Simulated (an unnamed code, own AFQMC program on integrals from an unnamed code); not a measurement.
# The selenium atom (triplet): quantum Monte Carlo beside coupled cluster, aug-cc-pVTZ, part 2 of 2

unnamed code, Gaussian basis, and an in-house AFQMC program on its integrals; all values are calculated; aug-cc-pVTZ, frozen cores. The steps go on from the part before.

**9. CCSDT(Q) on UHF**

File in.yaml:

```yaml
crystal:
  periodic: [false, false, false]
  atoms:
    - {symbol: Se, position_ang: [0.000000, 0.000000, 0.000000]}
basis:
  gaussian: {orbitals: aug-cc-pVTZ}
magnetization: {spin_polarized: true, initial_magnetization: 2}
correlation: {method: ccsdt_q, electrons: outside_noble_gas}
```

The run is started by

```bash
$ dft run in.yaml --threads 1 --pin off --events-out ev --progress --plain --max-ram 24576MiB --backend cuda --devices 0, --max-vram 18GiB
```

Log (excerpt; [...] marks lines left out):

```text
Functional definition: HF
  name "HF"
  cite "Fock, Z. Phys. 61, 126 (1930) doi:10.1007/BF01340294"
  parent pbe
[...]
543 factors; integrals over basis functions are off by at most 3.6e-8 eV
[...]
mean field -65303.85914930 eV, -2399.8725591911 hartree, gradient 5.0e-6 eV, S^2 2.011524; 4 other end points of the search recorded, 0 dependent functions left out
14 core orbitals not correlated: weight in the atoms' cores, before any rotation towards them, 1.000 or more for the frozen orbitals, at most 0.000 for the correlated occupied ones
reference -65303.85914930 eV, -2399.8725591911 hartree; 4, 2 occupied and 41, 43 virtual orbitals, 543 factors
second order -2.75646282 eV of doubles, -0.00000000 eV of singles
cycle   1  -3.15201611 eV  change   -4.0e-1 eV  update   5.1e-2
[...]
cycle  13  -3.40019653 eV  change    1.9e-7 eV  update   2.3e-7
perturbative correction -0.00269039 eV, -0.0000988699 hartree
Total energy: -65307.26203621 eV, -2399.9976129786 hartree
```

Run time: 11 s. Hardware: 1 × NVIDIA H100 80GB HBM3 with 1 thread of AMD EPYC 7R13 (Zen 3), shared host.

From the report: ⟨S²⟩ of the determinant 2.012 (pure triplet: 2.00); correlation -3.4029 eV; T1 0.009; largest double amplitude 0.04.

**10. Phaseless AFQMC, CISD trial on UHF**

It reads the integrals that the CCSD(T) run on this determinant wrote.

The run is started by

```bash
$ afqmc ham --method phaseless --trial cisd --walkers 4000 --populations 20 --least-time 60 --time-step 0.005 --steps-per-block 50 --equilibration-blocks 28 --max-blocks 4000 --target-error 9e-05 --factor-cut 1e-05 --start spin_pure --seed 3732 --release-times 0.24,0.5,1,1.5 --release-step 0.02 --release-every 3 --taylor-order 6
```

Log:

```text
orbitals 45  electrons 4 2  factors 298 of 369
reference energy -2399.87255920 Eh
CCSD correlation -0.12035315 Eh in 9 cycles, weight of the determinant in the CISD state 0.9364
energy of the start -2399.992808 Eh
 block  time / (1/Eh)  mean weight  energy / Eh
     1     0.250  0.9999  -2399.992711
     2     0.500  0.9999  -2399.993621
     3     0.750  1.0000  -2399.994467
     4     1.000  1.0000  -2399.995307
     5     1.250  1.0002  -2399.995840
     6     1.500  1.0001  -2399.996218
     7     1.750  0.9999  -2399.996603
     8     2.000  1.0001  -2399.996740
     9     2.250  1.0002  -2399.996718
    10     2.500  0.9998  -2399.996781
    11     2.750  1.0000  -2399.996920
    12     3.000  0.9999  -2399.997162
    13     3.250  1.0001  -2399.997317
    14     3.500  1.0001  -2399.997400
    15     3.750  0.9998  -2399.997490
    16     4.000  0.9999  -2399.997432
    17     4.250  1.0001  -2399.997538
    18     4.500  0.9999  -2399.997588
    19     4.750  0.9999  -2399.997375
    20     5.000  1.0003  -2399.997731
    21     5.250  1.0000  -2399.997566
    22     5.500  0.9999  -2399.997750
    23     5.750  0.9999  -2399.997674
    24     6.000  0.9997  -2399.997565
    25     6.250  1.0001  -2399.997326
    26     6.500  0.9999  -2399.997637
    27     6.750  1.0003  -2399.997358
    28     7.000  1.0000  -2399.997738
    29     7.250  1.0000  -2399.997615
    30     7.500  0.9997  -2399.997201
    31     7.750  0.9997  -2399.997266
    32     8.000  1.0000  -2399.997386
    33     8.250  1.0001  -2399.997287
    34     8.500  0.9999  -2399.997309
    35     8.750  1.0000  -2399.997547
    36     9.000  1.0002  -2399.997592
    37     9.250  1.0000  -2399.997376
    38     9.500  1.0002  -2399.997385
    39     9.750  1.0000  -2399.997287
    40    10.000  1.0001  -2399.997337
    41    10.250  1.0000  -2399.997453
    42    10.500  0.9999  -2399.997549
    43    10.750  0.9997  -2399.997260
    44    11.000  1.0001  -2399.997528
    45    11.250  1.0000  -2399.997561
    46    11.500  1.0000  -2399.997734
    47    11.750  0.9998  -2399.997436
    48    12.000  1.0000  -2399.997524
    49    12.250  1.0000  -2399.997650
    50    12.500  0.9998  -2399.997691
    51    12.750  0.9998  -2399.997502
    52    13.000  1.0000  -2399.997578
    53    13.250  1.0002  -2399.997563
    54    13.500  1.0002  -2399.997509
    55    13.750  1.0001  -2399.997636
    56    14.000  0.9996  -2399.997350
    57    14.250  0.9998  -2399.997621
    58    14.500  0.9998  -2399.997239
    59    14.750  0.9999  -2399.997108
    60    15.000  0.9999  -2399.997132
    61    15.250  0.9996  -2399.997232
    62    15.500  1.0000  -2399.997195
    63    15.750  1.0000  -2399.997020
    64    16.000  1.0004  -2399.997030
    65    16.250  0.9999  -2399.996877
    66    16.500  1.0000  -2399.997036
    67    16.750  1.0002  -2399.997036
    68    17.000  1.0000  -2399.997258
    69    17.250  1.0000  -2399.997310
    70    17.500  1.0000  -2399.997354
    71    17.750  1.0000  -2399.997279
    72    18.000  0.9999  -2399.997293
    73    18.250  0.9998  -2399.997649
    74    18.500  1.0001  -2399.997378
    75    18.750  0.9999  -2399.997508
    76    19.000  0.9999  -2399.997398
    77    19.250  1.0001  -2399.997357
    78    19.500  1.0002  -2399.997358
error from the spread of 20 populations
released: time / (1/Eh)  energy / Eh  error  mean overlap
  0.24  -2399.997545  0.000050  0.9955
  0.50  -2399.997527  0.000045  0.9946
  1.00  -2399.997593  0.000054  0.9938
  1.50  -2399.997583  0.000045  0.9945
energy -2399.997376 +/- 0.000043 Eh
```

Energy -65307.2556 ± 0.0012 eV. Caveats: constraint bias not in the error.

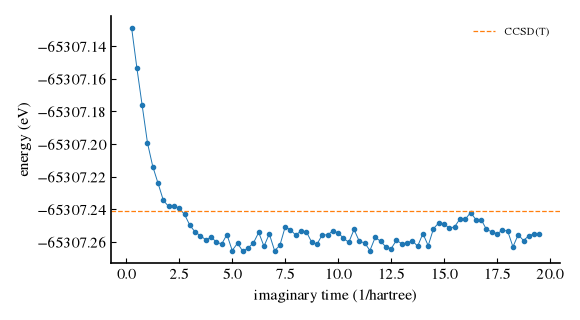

Block energies along the walk.

**11. Phaseless AFQMC, single-determinant trial on UHF**

It reads the integrals that the CCSD(T) run on this determinant wrote.

The run is started by

```bash
$ afqmc ham --method phaseless --trial hf --walkers 4000 --populations 20 --least-time 40 --time-step 0.005 --steps-per-block 20 --equilibration-blocks 112 --max-blocks 4000 --target-error 0.00045 --factor-cut 1e-05 --start spin_pure --seed 888 --taylor-order 6
```

Log:

```text
orbitals 45  electrons 4 2  factors 298 of 369
reference energy -2399.87255920 Eh
CCSD correlation -0.12035315 Eh in 9 cycles, weight of the determinant in the CISD state 0.9364
energy of the start -2399.872665 Eh
 block  time / (1/Eh)  mean weight  energy / Eh
     1     0.100  1.0003  -2399.896542
     2     0.200  1.0006  -2399.914582
     3     0.300  1.0008  -2399.928874
     4     0.400  1.0007  -2399.940521
     5     0.500  1.0010  -2399.949693
     6     0.600  1.0006  -2399.957408
     7     0.700  1.0008  -2399.963453
     8     0.800  1.0004  -2399.967735
     9     0.900  1.0005  -2399.971513
    10     1.000  1.0006  -2399.975552
    13     1.300  0.9998  -2399.982672
    17     1.700  1.0001  -2399.990485
    21     2.100  1.0003  -2399.994813
    25     2.500  0.9999  -2399.996014
    29     2.900  1.0000  -2399.995951
    33     3.300  1.0000  -2399.997479
    37     3.700  1.0000  -2399.997434
    41     4.100  0.9999  -2399.997959
    45     4.500  1.0000  -2399.996751
    49     4.900  0.9998  -2399.996668
    53     5.300  1.0000  -2399.997229
    57     5.700  1.0001  -2399.997934
    61     6.100  0.9997  -2399.997224
    65     6.500  1.0000  -2399.997012
    69     6.900  0.9999  -2399.994994
    73     7.300  1.0001  -2399.996893
    77     7.700  1.0000  -2399.996123
    81     8.100  0.9998  -2399.997757
    85     8.500  1.0001  -2399.995730
    89     8.900  0.9999  -2399.998469
    93     9.300  0.9999  -2399.996954
    97     9.700  1.0003  -2399.996454
   101    10.100  1.0000  -2399.997485
   105    10.500  1.0002  -2399.995297
   109    10.900  0.9998  -2399.996185
   113    11.300  1.0003  -2399.995993
   117    11.700  1.0001  -2399.996662
   121    12.100  0.9997  -2399.994758
   125    12.500  0.9999  -2399.996017
   129    12.900  1.0000  -2399.995990
   133    13.300  1.0000  -2399.996689
   137    13.700  1.0003  -2399.998136
   141    14.100  1.0000  -2399.997646
   145    14.500  1.0001  -2399.997542
   149    14.900  1.0000  -2399.998369
   153    15.300  1.0000  -2399.998298
   157    15.700  1.0001  -2399.994104
   161    16.100  1.0002  -2399.996064
   165    16.500  1.0000  -2399.998611
   169    16.900  0.9999  -2399.997761
   173    17.300  1.0002  -2399.995609
   177    17.700  0.9998  -2399.994995
   181    18.100  0.9999  -2399.994379
   185    18.500  1.0000  -2399.995508
   189    18.900  1.0000  -2399.995289
error from the spread of 20 populations
energy -2399.996334 +/- 0.000448 Eh
```

Hardware: 1 × NVIDIA H100 80GB HBM3 with 2 threads of AMD EPYC 7R13 (Zen 3), shared host.

Energy -65307.2272 ± 0.0122 eV. Caveats: constraint bias not in the error.

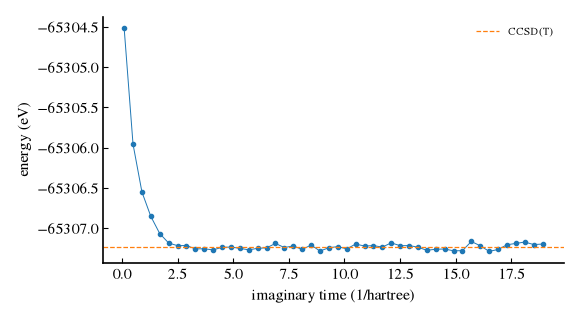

Block energies along the walk.

**12. Free-projection AFQMC, CISD trial on UHF**

It reads the integrals that the CCSD(T) run on this determinant wrote.

The run is started by

```bash
$ afqmc ham --method free --trial cisd --walkers 4000 --time-step 0.03 --max-blocks 4000 --target-error 0.00018 --factor-cut 1e-05 --seed 6428 --times 0,0.3,0.6,1.2,1.8,2.4,3.6,4.8,6 --taylor-order 8
```

Log:

```text
orbitals 45  electrons 4 2  factors 298 of 369
reference energy -2399.87255920 Eh
CCSD correlation -0.12035315 Eh in 9 cycles, weight of the determinant in the CISD state 0.9364
repeat  energy at the last time / Eh  error
    10  -2399.997575  0.000111
    20  -2399.997559  0.000066
    30  -2399.997568  0.000049
time / (1/Eh)  energy / Eh  error  mean overlap
  0.00  -2399.992916  0.000007  1.0680
  0.30  -2399.995628  0.000014  1.0685
  0.60  -2399.996636  0.000017  1.0694
  1.20  -2399.997298  0.000018  1.0703
  1.80  -2399.997533  0.000017  1.0681
  2.40  -2399.997620  0.000021  1.0663
  3.60  -2399.997645  0.000029  1.0729
  4.80  -2399.997606  0.000033  1.0775
  6.00  -2399.997580  0.000049  1.0799
energy -2399.997580 +/- 0.000049 Eh
```

Energy -65307.2611 ± 0.0013 eV. Caveats: remainder of the start not in the error.

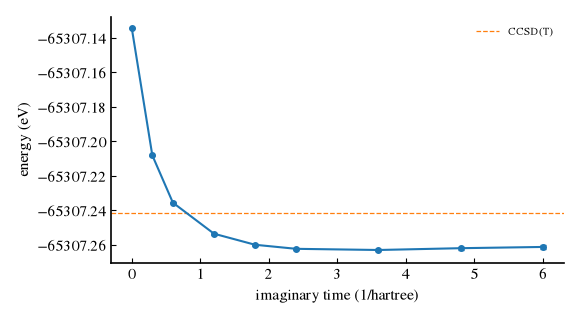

Energy against projection time, with error bars.

**13. All levels side by side**

On the UHF determinant, counted from CCSDT(Q) (a yardstick, not exact):

| level | energy (eV) | from CCSDT(Q) (kJ/mol) | statistical error (kJ/mol) |
| --- | --- | --- | --- |
| HF | -65303.8591 | +328.3 |  |
| MP2 | -65306.6156 | +62.4 |  |
| CCSD | -65307.1341 | +12.3 |  |
| CCSD(T) | -65307.2413 | +2.0 |  |
| CCSDT(Q) | -65307.2620 | 0.0 |  |
| Phaseless AFQMC, CISD trial, step 0.005, 4000 walkers | -65307.2556 | +0.6 | 0.1 |
| Phaseless AFQMC, single-determinant trial, step 0.005, 4000 walkers | -65307.2272 | +3.4 | 1.2 |
| Free-projection AFQMC, CISD trial, step 0.03, 4000 walkers | -65307.2611 | +0.1 | 0.1 |

The functionals' totals stand on their own zeros and serve differences with other points: PBE -65339.145 eV; r2SCAN -65348.680 eV; PBE0 -65341.331 eV; B3LYP -65350.063 eV; wB97M-V -65345.509 eV; B2PLYP -65337.895 eV.

**14. Outcome**

This closing draws on all 2 parts.

```
                                                      quantity              value
                                  CCSD(T) on UHF from CCSDT(Q)        +2.0 kJ/mol
              Phaseless AFQMC, CISD trial on UHF from CCSDT(Q)  +0.6 ± 0.1 kJ/mol
Phaseless AFQMC, single-determinant trial on UHF from CCSDT(Q)  +3.4 ± 1.2 kJ/mol
        Free-projection AFQMC, CISD trial on UHF from CCSDT(Q)  +0.1 ± 0.1 kJ/mol
```

What this shows: On UHF the phaseless walk with the CISD trial lies +0.6 kJ/mol from CCSDT(Q), 6 times its error bar. Free projection has no constraint; at the last time it gives +0.1 ± 0.1 kJ/mol, and from a start that isn't spin pure other spins can mix in. Error bars are statistical and leave out the constraint, the time step and what remains of the start.
